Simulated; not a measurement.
Input file:

```
crystal:
  lattice:
    - [-2.1985, 3.8079137004, 0.0]
    - [-4.397, 0.0, 0.0]
    - [-2.1985, 1.2693045668, 7.43]
  atoms:
    - { symbol: Ca, position: [0.7687, 0.7687, 0.6939] }
    - { symbol: Ca, position: [0.2313, 0.2313, 0.3061] }
    - { symbol: As, position: [0.5, 0.5, 0.5] }
    - { symbol: I, position: [0.0, 0.0, 0.0] }
basis:
  ecutwfc: 420
  fft_grid_basis: typed
kpoints:
  mp_grid: { grid: [9, 9, 8] }
hamiltonian:
  xc: lda
  pseudopotentials: { kind: paw }
scf:
  occupations: { method: gaussian, width: 0.05 }
output:
  forces: true
  stress: true
  eigenvalues: true
  bader: true
  write_density: true
  volumetric_format: npy
  elf: true
```

Run with:

```sh
dft run input.yaml --threads 1 --pin off --max-ram 2560MiB --backend cpu --events-out ev --progress --plain --runs-dir out
```

The picture shows the conventional cell (a = 4.40 Å, b = 4.40 Å, c = 22.29 Å, α = 90.00°, β = 90.00°, γ = 120.00°).

Space group R-3m; the calculation finds a residual pressure of about −3 GPa at this fixed cell.

Method: DFT LDA, scalar-relativistic, plane waves, PAW.

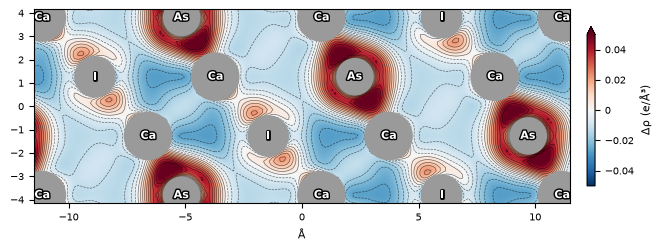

Ca2AsI. Density of the crystal less the densities of its Ca sublattice and of the rest (As and I), each computed alone with the atoms in place (the rest with spin, the Ca sublattice without): a map on the (110) plane of the conventional cell, with grey discs over the atomic cores. Cores are masked to 1.0 Å (Ca), 0.8 Å (As) and 0.9 Å (I).

In a PAW calculation such maps are meaningful between the atoms, not at the nuclei.

### What does the difference density show?

Over the whole cell, outside the masked cores, the largest gain, 0.06 e/Å³, lies 1.2 Å from an arsenic nucleus and 1.8 Å from a calcium one, and the largest loss, 0.03 e/Å³, lies 2.5 Å from a calcium nucleus and 2.7 Å from an iodine one.
- About 0.4 e is rearranged for each Ca atom.
- By Bader's partition Ca carries +1.35 e, so it gives electrons to the rest.

### What is E(crystal) − E(Ca sublattice) − E(rest) for each Ca atom?

E(crystal) − E(Ca sublattice) − E(rest) is −5.7 eV for each Ca atom (negative: bound). The references are the frozen sublattices, not the elements, so this isn't a formation energy. A moment in a sublattice run without spin would make it less negative.

Run times: 120 s (whole crystal), 5.7 min (the rest) and 49 s (sublattice Ca), on 1 thread of Arm Neoverse N1 (shared host).
